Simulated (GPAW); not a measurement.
A computed O K-edge spectrum of one site in a crystal of H, Mn and O, with its zero at a photon energy of about 527.3 eV (LDA puts this hole about 4 eV below PBE, itself good to a few eV). Method: GPAW, LDA, excited-electron core hole (neutral cell) in a small cell, dipole transitions, broadening that rises with energy.

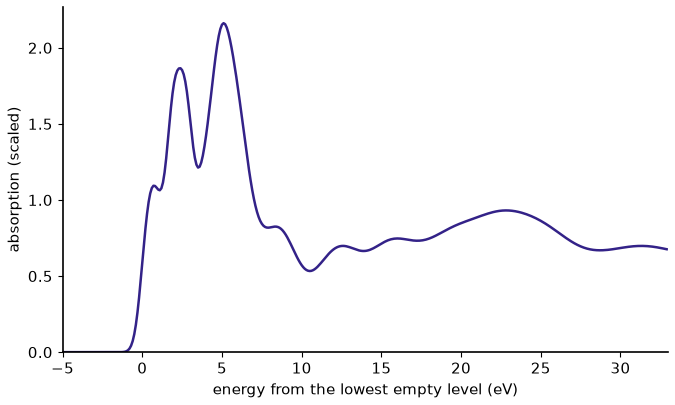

Energy from the lowest empty level; intensity scaled to a mean of 1 over the first 20 eV.

**Question.** What surroundings does the absorber have?

A K edge sees empty p states; the first features are O p mixed into the empty d states of the Mn neighbours, and the broad ones above probably into the cations' higher empty bands. It is atom 2 of MnH2O2 (P1), with 1 H at 0.97 Å, 1 Mn at 2.20 Å, 1 Mn at 2.25 Å and 1 Mn at 2.27 Å (distorted tetrahedral, site symmetry 1). Its main maxima below 24 eV lie at 2.4 eV (1.87), 5.1 eV (2.16) and 22.8 eV (0.93). A near-edge spectrum doesn't fix the structure by itself; it is matched against candidates. The hole lies in one spin channel, while the script sums the empty states of both and takes the lower zero; where the two channels are split, this blurs and shifts the curve. The unit cell's mesh shows no gap over 0.35 eV. That is right for a metallic compound; for a small-gap or correlated insulator it would be the fault of the functional or of the assumed magnetic order, and the hole would be screened too well. The crystal has 2 inequivalent O sites and not all are shown here, while a measurement adds them all. The spins start ferromagnetically in a simple order, which needn't be the measured one; gap and edge can depend on it. The holes are only 5.8 Å apart, so the shape is probably not converged with cell size; no larger cell was run here. The mesh is coarse (0.32 Å⁻¹ between points), so small maxima may be mesh ripples. Lifetime broadening is put in by hand, and intensities beyond about 20 eV depend on it and on the partial waves. The structure is a computed Materials Project entry and may be a hypothetical form.

Run times and hardware (GPAW, LDA, spin-polarised, MnH2O2, cutoff 500 eV), all on 4 MPI ranks of Intel Xeon Platinum 8488C (Sapphire Rapids), shared host:

| run | atoms | k-mesh | spectrum's k-mesh | empty bands | core hole | wall time |
| --- | --- | --- | --- | --- | --- | --- |
| SCF | 5 | 7×7×4 | – | – | – | 26 s |
| core-level spectrum | 15 | 3×3×4 | 4×4×5 | 105 | XCH | 3 min |

[Hosts, paths, dates, database ids (printed as entryN), source tags and the programs' standing remarks are cut or masked in the printed files.]

[Lists of maxima count a maximum above −3 eV only where it reaches 4 % of the highest in the window and stands out from its surroundings by 2 % of it (1.5 % where it reaches 55 %); shoulders and weaker maxima are passed over, and of the rest the first, up to two pre-edge ones and the few strongest are named.]
